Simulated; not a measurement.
## Geometry relaxation of Bi2Pd (part 1 of 2)

The run: geometry relaxation of Bi2Pd (6 atoms in the cell). Method and program: DFT LDA, scalar-relativistic, plane waves, PAW, no spin polarisation.

The structure derives from an entry of the Crystallography Open Database. It belongs to a series of runs on one base structure; here: cell and atoms relaxed tightly for response. Figures and captions count atoms from 1; the log counts them from 0 in places.

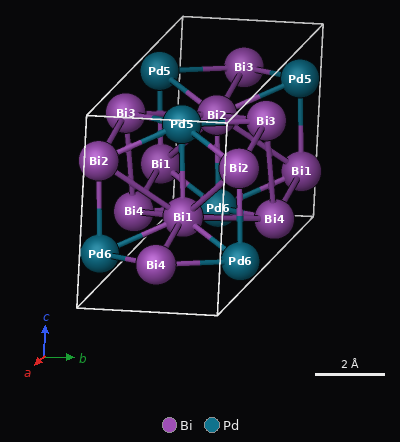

**Figure 1.** The structure as given in the input (ball-and-stick view of the cell 2 times as large as that of the calculation, set on its symmetry axes, seen slightly off an axis; atoms are numbered from 1 in the order of the input). An atom can appear more than once, as a periodic image.

Results in brief

```csv
quantity,value
outcome,converged
space group (tolerance 0.01 Å),C2/m (12)
electrons treated,96
free energy,−62034.2917 eV
Fermi energy,14.047 eV
gap on the k-point mesh,none (metallic)
pressure,0.00 GPa
final volume,145.16 Å³
largest force (length of the vector) at the end,under 0.001 eV/Å
final cell,"a = 6.639 Å, b = 6.639 Å, c = 5.621 Å, α = 102.21°, β = 102.21°, γ = 36.95°"
hardware,"2 threads of Intel Xeon @ 2.50GHz (Skylake/Cascade Lake), 189 GiB of memory available, shared host"
wall time,9.5 min (CPU time 18 min)
peak memory,1.2 GiB
```

Results for this metal are sensitive to the k-point mesh. Spin–orbit coupling is left out, which matters for Bi.

The input
```yaml
crystal:
  lattice:
    - [6.2880161792, -2.1042029107, -0.035168814]
    - [6.2880161792, 2.1042029107, -0.035168814]
    - [-1.2484971556, 0.0, 5.4890379458]
  atoms:
    - { symbol: Bi, position: [0.157585675, 0.157585675, 0.3165065053] }
    - { symbol: Bi, position: [0.842414325, 0.842414325, 0.6834934947] }
    - { symbol: Bi, position: [0.5721749885, 0.5721749885, 0.7924174245] }
    - { symbol: Bi, position: [0.4278250115, 0.4278250115, 0.2075825755] }
    - { symbol: Pd, position: [0.2234085136, 0.2234085136, 0.8321130159] }
    - { symbol: Pd, position: [0.7765914864, 0.7765914864, 0.1678869841] }
basis:
  ecutwfc: 420
kpoints:
  mp_grid: { grid: [10, 10, 6] }
hamiltonian:
  xc: lda
scf:
  occupations: { method: fermi_dirac, width: 0.15 }
output:
  forces: true
  stress: true
  eigenvalues: true
relax:
  adjacent_minimum: "off"
  f_tol: 0.001
  max_steps: 60
  cell: { stress_tol: 0.01 }
```

Command:
```bash
dft run input.yaml --threads 2 --pin off --max-ram 6144MiB --backend cpu --events-out ev --progress --plain --runs-dir out
```

What the program printed
```
band count auto-derived: 59 (N_el = 96.0; filled up to band 48; 58 by the electrons, moments and atoms)
Engine: dft, x86_64-unknown-linux-gnu
Pseudopotentials: kind: paw
Pseudopotential: Bi, paw, valence charge 15, recommended cutoff 420 eV (normal), Bi.paw
Pseudopotential: Pd, paw, valence charge 18, recommended cutoff 420 eV (normal), Pd.paw
Functional definition: SPW92
  exchange = slater_x
  correlation = pw_c
Crystal: 6 atoms, lattice volume = 145.069 Å³
Basis set: ecut = 420 eV, 2799 PW (Γ)
Bands: 59, of which v1, the nominal top of the filled ones, is band 48 counted from 1 (47 counted from 0)
Symmetry: 4 space group operations
Space group: C2/m (ITA 12), of the structure as read, at distance tolerance 5.3e-5 Å
k-points: 172 of 600
Non-local potential: Bi, projectors of the file, l = 0: 2, l = 1: 2, l = 2: 2, l = 3: 2
Non-local potential: Pd, projectors of the file, l = 0: 2, l = 1: 2, l = 2: 2, l = 3: 1
PAW form: soft (Blöchl's): semilocal exchange-correlation on the pseudo side does not see the compensation charge
PAW frozen core: Bi, regenerated for the run's functional, and the local potential with it (the file was generated under x = pbe(κ = 0.804, μ = 0.2195149727645171), c = pbe(β = 0.06672455060314922))
PAW frozen core: Pd, regenerated for the run's functional, and the local potential with it (the file was generated under x = pbe(κ = 0.804, μ = 0.2195149727645171), c = pbe(β = 0.06672455060314922))
PAW one-centre angular grid: Bi, 590 points (default); XC on 64 Gauss nodes
PAW one-centre angular grid: Pd, 590 points (default); XC on 64 Gauss nodes
Initial density: superposition of atomic densities (neutral atoms: chi_scale 0, normalization atom), corrected by the library's trained network
Initial wavefunctions: pseudopotential atomic-orbital guess
Functional: x = slater, c = lda
SCF iter   1: F=—  HF=-62034.316304 eV  |F-HF|=—  |Δ(HF+E_count)|=         —  Δρ=9.50e-3  dr2=1.64e-1  ethr=1.77e-3  ⟨swp⟩=8.2  Hψ=41141  notcnv=0  defer=55
preconditioner: auto → Kerker (q_TF=auto, 2.547 Å⁻¹)  [metal: Δε(μ)=0.012 eV  Ē_g=17.623 eV  σ=0.150 eV  W_gap=0.02  n_scr=36 (ndim 8)  ℏωp=27.6 eV  f_vac=0.001  D(μ)=2.49/eV (n_scr^D=12)]
SCF iter   2: F=—  HF=-62034.296269 eV  |F-HF|=—  |Δ(HF+E_count)|=   2.00e-2  Δρ=3.99e-3  dr2=2.99e-2  ethr=1.71e-4  ⟨swp⟩=1.0  Hψ=11701  notcnv=0  defer=50
SCF iter   3: F=—  HF=-62034.291573 eV  |F-HF|=—  |Δ(HF+E_count)|=   4.70e-3  Δρ=8.09e-4  dr2=1.66e-3  ethr=3.12e-5  ⟨swp⟩=2.1  Hψ=11335  notcnv=0  defer=50
SCF iter   4: F=—  HF=-62034.291287 eV  |F-HF|=—  |Δ(HF+E_count)|=   2.86e-4  Δρ=1.49e-4  dr2=8.52e-5  ethr=1.73e-6  ⟨swp⟩=2.0  Hψ=13482  notcnv=0  defer=50
SCF iter   5: F=—  HF=-62034.291291 eV  |F-HF|=—  |Δ(HF+E_count)|=   4.17e-6  Δρ=3.72e-5  dr2=6.15e-6  ethr=8.88e-8  ⟨swp⟩=1.9  Hψ=10542  notcnv=0  defer=50
SCF iter   6: F=—  HF=-62034.291290 eV  |F-HF|=—  |Δ(HF+E_count)|=   9.32e-7  Δρ=1.05e-5  dr2=2.15e-7  ethr=6.40e-9  ⟨swp⟩=2.9  Hψ=18931  notcnv=0  defer=50
SCF iter   7: F=-62034.291290 eV  HF=-62034.291290 eV  |F-HF|=1.41e-8  |Δ(HF+E_count)|=   3.45e-8  Δρ=3.19e-6  dr2=2.62e-8  ethr=1.04e-10  ⟨swp⟩=9.2  Hψ=43918  notcnv=0
SCF 1 converged in 7 iterations: F = -62034.291290 eV  dr2 = 2.62e-8
  greatest PAW one-centre occupation: 0.998 electrons in one spin orbital (limit 2), on the Pd atom at site 5 (counted from 0), in its partial waves of l = 0
relax step   1: F+E_penalty+E_count = -62034.29129034 eV  Δ(F+E_penalty+E_count) = +0.000e0 eV  max|allowed force component| = 2.037e-2 eV/Å  Δτ_max = 0.0000 Å  P = +0.092 GPa  Ω = 145.069 Å³  (7 SCF iters, dr2 threshold 1.00e-7 eV, accepted)
Crystal: 6 atoms, lattice volume = 145.264 Å³
Basis set: ecut = 420 eV, 2811 PW (Γ)
Initial density: handed on by an earlier stage of this run
Initial wavefunctions: those handed on with the density
iter 1 solved again at ethr=7.85e-7 eV; its pass at ethr=3.10e-3 eV (dr2=7.54e-4 eV) is discarded
SCF iter   1: F=—  HF=-62034.291667 eV  |F-HF|=—  |Δ(HF+E_count)|=         —  Δρ=7.57e-4  dr2=7.51e-4  ethr=7.85e-7  ⟨swp⟩=3.0  Hψ=46543  notcnv=0
preconditioner: auto → Kerker (q_TF=auto, 2.546 Å⁻¹)  [metal: Δε(μ)=0.006 eV  Ē_g=17.635 eV  σ=0.150 eV  W_gap=0.01  n_scr=36 (ndim 8)  ℏωp=27.6 eV  f_vac=0.001  D(μ)=2.50/eV (n_scr^D=12)]
SCF iter   2: F=—  HF=-62034.291498 eV  |F-HF|=—  |Δ(HF+E_count)|=   1.69e-4  Δρ=4.20e-4  dr2=2.26e-4  ethr=7.82e-7  ⟨swp⟩=1.8  Hψ=10459  notcnv=0
SCF iter   3: F=—  HF=-62034.291433 eV  |F-HF|=—  |Δ(HF+E_count)|=   6.49e-5  Δρ=5.08e-5  dr2=6.85e-6  ethr=2.35e-7  ⟨swp⟩=2.0  Hψ=12878  notcnv=0
SCF iter   4: F=—  HF=-62034.291461 eV  |F-HF|=—  |Δ(HF+E_count)|=   2.82e-5  Δρ=1.87e-5  dr2=1.24e-6  ethr=7.14e-9  ⟨swp⟩=2.2  Hψ=17613  notcnv=0
SCF iter   5: F=—  HF=-62034.291461 eV  |F-HF|=—  |Δ(HF+E_count)|=   2.49e-7  Δρ=7.62e-6  dr2=3.31e-7  ethr=1.29e-9  ⟨swp⟩=2.0  Hψ=12592  notcnv=0
SCF iter   6: F=-62034.291461 eV  HF=-62034.291461 eV  |F-HF|=6.63e-9  |Δ(HF+E_count)|=   6.46e-8  Δρ=2.11e-6  dr2=1.16e-8  ethr=7.82e-11  ⟨swp⟩=4.6  Hψ=37664  notcnv=0
SCF 2 converged in 6 iterations: F = -62034.291461 eV  dr2 = 1.16e-8
relax step   2: F+E_penalty+E_count = -62034.29146101 eV  Δ(F+E_penalty+E_count) = -1.707e-4 eV  max|allowed force component| = 2.561e-2 eV/Å  Δτ_max = 0.0116 Å  P = -0.124 GPa  Ω = 145.264 Å³  energy of the carried Pulay correction = -4.073e-5 eV  (6 SCF iters, dr2 threshold 7.51e-8 eV, accepted)
Crystal: 6 atoms, lattice volume = 145.164 Å³
Basis set: ecut = 420 eV, 2807 PW (Γ)
iter 1 solved again at ethr=7.00e-8 eV; its pass at ethr=3.10e-3 eV (dr2=6.72e-5 eV) is discarded
SCF iter   1: F=—  HF=-62034.291664 eV  |F-HF|=—  |Δ(HF+E_count)|=         —  Δρ=2.04e-4  dr2=7.65e-5  ethr=7.00e-8  ⟨swp⟩=3.0  Hψ=46503  notcnv=0
preconditioner: auto → Kerker (q_TF=auto, 2.547 Å⁻¹)  [metal: Δε(μ)=0.004 eV  Ē_g=17.641 eV  σ=0.150 eV  W_gap=0.01  n_scr=36 (ndim 8)  ℏωp=27.6 eV  f_vac=0.001  D(μ)=2.49/eV (n_scr^D=12)]
SCF iter   2: F=—  HF=-62034.291648 eV  |F-HF|=—  |Δ(HF+E_count)|=   1.60e-5  Δρ=1.07e-4  dr2=2.06e-5  ethr=7.00e-8  ⟨swp⟩=1.7  Hψ=10313  notcnv=0
SCF iter   3: F=—  HF=-62034.291675 eV  |F-HF|=—  |Δ(HF+E_count)|=   2.68e-5  Δρ=1.92e-5  dr2=8.80e-7  ethr=2.14e-8  ⟨swp⟩=2.0  Hψ=12804  notcnv=0
SCF iter   4: F=—  HF=-62034.291675 eV  |F-HF|=—  |Δ(HF+E_count)|=   1.44e-7  Δρ=5.40e-6  dr2=6.46e-8  ethr=9.17e-10  ⟨swp⟩=2.0  Hψ=12011  notcnv=0
iter 5 did not close the SCF: its close was put off for the readings that it lacked (scf_convergence_deferred on its scf_iter line)
SCF iter   5: F=-62034.291674 eV  HF=-62034.291674 eV  |F-HF|=7.40e-9  |Δ(HF+E_count)|=   1.75e-8  Δρ=1.79e-6  dr2=9.65e-9  ethr=6.72e-11  ⟨swp⟩=2.0  Hψ=17881  notcnv=0
SCF iter   6: F=-62034.291674 eV  HF=-62034.291674 eV  |F-HF|=3.49e-10  |Δ(HF+E_count)|=   2.10e-9  Δρ=3.39e-7  dr2=5.01e-10  ethr=1.01e-11  ⟨swp⟩=2.9  Hψ=25586  notcnv=0
SCF 3 converged in 6 iterations: F = -62034.291674 eV  dr2 = 5.01e-10
relax step   3: F+E_penalty+E_count = -62034.29167448 eV  Δ(F+E_penalty+E_count) = -2.135e-4 eV  max|allowed force component| = 4.616e-3 eV/Å  Δτ_max = 0.0042 Å  P = -0.007 GPa  Ω = 145.164 Å³  energy of the carried Pulay correction = -1.988e-5 eV  (6 SCF iters, dr2 threshold 6.35e-8 eV, accepted)
Crystal: 6 atoms, lattice volume = 145.173 Å³
iter 1 solved again at ethr=2.87e-8 eV; its pass at ethr=3.10e-3 eV (dr2=2.76e-5 eV) is discarded
SCF iter   1: F=—  HF=-62034.291666 eV  |F-HF|=—  |Δ(HF+E_count)|=         —  Δρ=1.43e-4  dr2=2.14e-5  ethr=2.87e-8  ⟨swp⟩=3.7  Hψ=47759  notcnv=0
preconditioner: auto → Kerker (q_TF=auto, 2.547 Å⁻¹)  [metal: Δε(μ)=0.003 eV  Ē_g=17.641 eV  σ=0.150 eV  W_gap=0.00  n_scr=36 (ndim 8)  ℏωp=27.6 eV  f_vac=0.001  D(μ)=2.49/eV (n_scr^D=12)]
SCF iter   2: F=—  HF=-62034.291668 eV  |F-HF|=—  |Δ(HF+E_count)|=   1.91e-6  Δρ=8.06e-5  dr2=6.72e-6  ethr=2.23e-8  ⟨swp⟩=1.9  Hψ=10620  notcnv=0
SCF iter   3: F=—  HF=-62034.291694 eV  |F-HF|=—  |Δ(HF+E_count)|=   2.56e-5  Δρ=8.80e-6  dr2=1.69e-7  ethr=7.00e-9  ⟨swp⟩=2.0  Hψ=12898  notcnv=0
SCF iter   4: F=—  HF=-62034.291694 eV  |F-HF|=—  |Δ(HF+E_count)|=   2.59e-8  Δρ=2.54e-6  dr2=2.46e-8  ethr=1.76e-10  ⟨swp⟩=2.2  Hψ=15575  notcnv=0
SCF iter   5: F=—  HF=-62034.291694 eV  |F-HF|=—  |Δ(HF+E_count)|=   5.05e-9  Δρ=1.03e-6  dr2=3.40e-9  ethr=2.56e-11  ⟨swp⟩=2.0  Hψ=12041  notcnv=0
SCF iter   6: F=-62034.291694 eV  HF=-62034.291694 eV  |F-HF|=2.62e-10  |Δ(HF+E_count)|=  8.00e-10  Δρ=3.60e-7  dr2=3.80e-10  ethr=1.96e-12  ⟨swp⟩=5.0  Hψ=32286  notcnv=0
SCF 4 converged in 6 iterations: F = -62034.291694 eV  dr2 = 3.80e-10
relax step   4: F+E_penalty+E_count = -62034.29169366 eV  Δ(F+E_penalty+E_count) = -1.917e-5 eV  max|allowed force component| = 1.105e-3 eV/Å  Δτ_max = 0.0013 Å  P = -0.004 GPa  Ω = 145.173 Å³  energy of the carried Pulay correction = -2.170e-5 eV  (6 SCF iters, dr2 threshold 1.88e-9 eV, accepted)
Crystal: 6 atoms, lattice volume = 145.163 Å³
iter 1 solved again at ethr=1.44e-9 eV; its pass at ethr=3.10e-3 eV (dr2=1.39e-6 eV) is discarded
SCF iter   1: F=—  HF=-62034.291697 eV  |F-HF|=—  |Δ(HF+E_count)|=         —  Δρ=3.12e-5  dr2=1.33e-6  ethr=1.44e-9  ⟨swp⟩=2.9  Hψ=42341  notcnv=0
SCF iter   2: F=—  HF=-62034.291696 eV  |F-HF|=—  |Δ(HF+E_count)|=   2.92e-7  Δρ=1.73e-5  dr2=3.93e-7  ethr=1.39e-9  ⟨swp⟩=1.9  Hψ=10745  notcnv=0
SCF iter   3: F=—  HF=-62034.291696 eV  |F-HF|=—  |Δ(HF+E_count)|=   1.24e-7  Δρ=2.09e-6  dr2=1.02e-8  ethr=4.09e-10  ⟨swp⟩=2.0  Hψ=12888  notcnv=0
SCF iter   4: F=—  HF=-62034.291696 eV  |F-HF|=—  |Δ(HF+E_count)|=   2.34e-9  Δρ=7.19e-7  dr2=1.17e-9  ethr=1.06e-11  ⟨swp⟩=2.0  Hψ=17441  notcnv=0
SCF iter   5: F=—  HF=-62034.291696 eV  |F-HF|=—  |Δ(HF+E_count)|=  5.53e-10  Δρ=2.53e-7  dr2=2.86e-10  ethr=1.22e-12  ⟨swp⟩=2.2  Hψ=17263  notcnv=0
SCF iter   6: F=-62034.291696 eV  HF=-62034.291696 eV  |F-HF|=2.91e-11  |Δ(HF+E_count)|=  5.09e-11  Δρ=6.32e-8  dr2=7.11e-12  ethr=1.00e-12  ⟨swp⟩=5.0  Hψ=32975  notcnv=0
SCF 5 converged in 6 iterations: F = -62034.291696 eV  dr2 = 7.11e-12
relax step   5: F+E_penalty+E_count = -62034.29169617 eV  Δ(F+E_penalty+E_count) = -2.516e-6 eV  max|allowed force component| = 2.970e-4 eV/Å  Δτ_max = 0.0003 Å  P = +0.000 GPa  Ω = 145.163 Å³  energy of the carried Pulay correction = -1.973e-5 eV  (6 SCF iters, dr2 threshold 7.63e-11 eV, accepted)
Initial wavefunctions: pseudopotential atomic-orbital guess (no wavefunctions were taken with the density)
iter 1 solved again at ethr=1.95e-7 eV; its pass at ethr=3.10e-3 eV (dr2=1.87e-4 eV) is discarded
SCF iter   1: F=—  HF=-62034.291672 eV  |F-HF|=—  |Δ(HF+E_count)|=         —  Δρ=4.71e-5  dr2=6.90e-8  ethr=1.95e-7  ⟨swp⟩=3.3  Hψ=69109  notcnv=0
eigensolver tolerance schedule: the retry pair's looser diagonalisation over-reported the residual by 2707.34 of it (diagonalisation noise at 0.20 of the residual, at the tolerance the schedule requests for it); recorded, not acted on — ethr = c·dr2/N_el stays at c = 1.0e-1
SCF iter   2: F=—  HF=-62034.291715 eV  |F-HF|=—  |Δ(HF+E_count)|=   4.29e-5  Δρ=2.39e-5  dr2=1.79e-8  ethr=7.19e-11  ⟨swp⟩=3.0  Hψ=24093  notcnv=0
SCF iter   3: F=—  HF=-62034.291715 eV  |F-HF|=—  |Δ(HF+E_count)|=   6.32e-7  Δρ=7.26e-7  dr2=5.17e-10  ethr=1.86e-11  ⟨swp⟩=1.0  Hψ=10148  notcnv=0
SCF iter   4: F=—  HF=-62034.291715 eV  |F-HF|=—  |Δ(HF+E_count)|=  2.55e-10  Δρ=1.68e-7  dr2=2.11e-11  ethr=1.00e-12  ⟨swp⟩=2.0  Hψ=13961  notcnv=0
iter 5 did not close the SCF: its close was put off for the readings that it lacked (scf_convergence_deferred on its scf_iter line)
SCF iter   5: F=-62034.291715 eV  HF=-62034.291715 eV  |F-HF|=7.28e-12  |Δ(HF+E_count)|=  3.64e-11  Δρ=6.04e-8  dr2=2.18e-12  ethr=1.00e-12  ⟨swp⟩=1.0  Hψ=10148  notcnv=0
iter 6 did not close the SCF: its close was put off for the readings that it lacked (scf_convergence_deferred on its scf_iter line)
SCF iter   6: F=-62034.291715 eV  HF=-62034.291715 eV  |F-HF|=2.18e-11  |Δ(HF+E_count)|=  2.18e-11  Δρ=1.46e-8  dr2=2.90e-13  ethr=1.00e-12  ⟨swp⟩=1.0  Hψ=10148  notcnv=0
iter 7 did not close the SCF: its close was put off for the readings that it lacked (scf_convergence_deferred on its scf_iter line)
SCF iter   7: F=-62034.291715 eV  HF=-62034.291715 eV  |F-HF|=7.28e-12  |Δ(HF+E_count)|=  2.18e-11  Δρ=3.66e-9  dr2=3.64e-14  ethr=1.00e-12  ⟨swp⟩=1.0  Hψ=10148  notcnv=0
iter 8 did not close the SCF: its close was put off for the readings that it lacked (scf_convergence_deferred on its scf_iter line)
SCF iter   8: F=-62034.291715 eV  HF=-62034.291715 eV  |F-HF|=2.18e-11  |Δ(HF+E_count)|=  1.46e-11  Δρ=1.13e-9  dr2=3.80e-15  ethr=1.00e-12  ⟨swp⟩=1.0  Hψ=10148  notcnv=0
SCF iter   9: F=-62034.291715 eV  HF=-62034.291715 eV  |F-HF|=7.28e-12  |Δ(HF+E_count)|=  2.18e-11  Δρ=5.35e-10  dr2=6.53e-16  ethr=1.00e-12  ⟨swp⟩=2.5  Hψ=28661  notcnv=0
SCF 6 converged in 9 iterations: F = -62034.291715 eV  dr2 = 6.53e-16
relax step   6: F+E_penalty+E_count = -62034.29171535 eV  Δ(F+E_penalty+E_count) = -1.918e-5 eV  max|allowed force component| = 2.990e-4 eV/Å  Δτ_max = 0.0000 Å  P = +0.000 GPa  Ω = 145.163 Å³  stress off target by 6.39e-4 GPa  SCF on the basis re-selected at this cell (its energy is not comparable with the rows above)  (9 SCF iters)
```
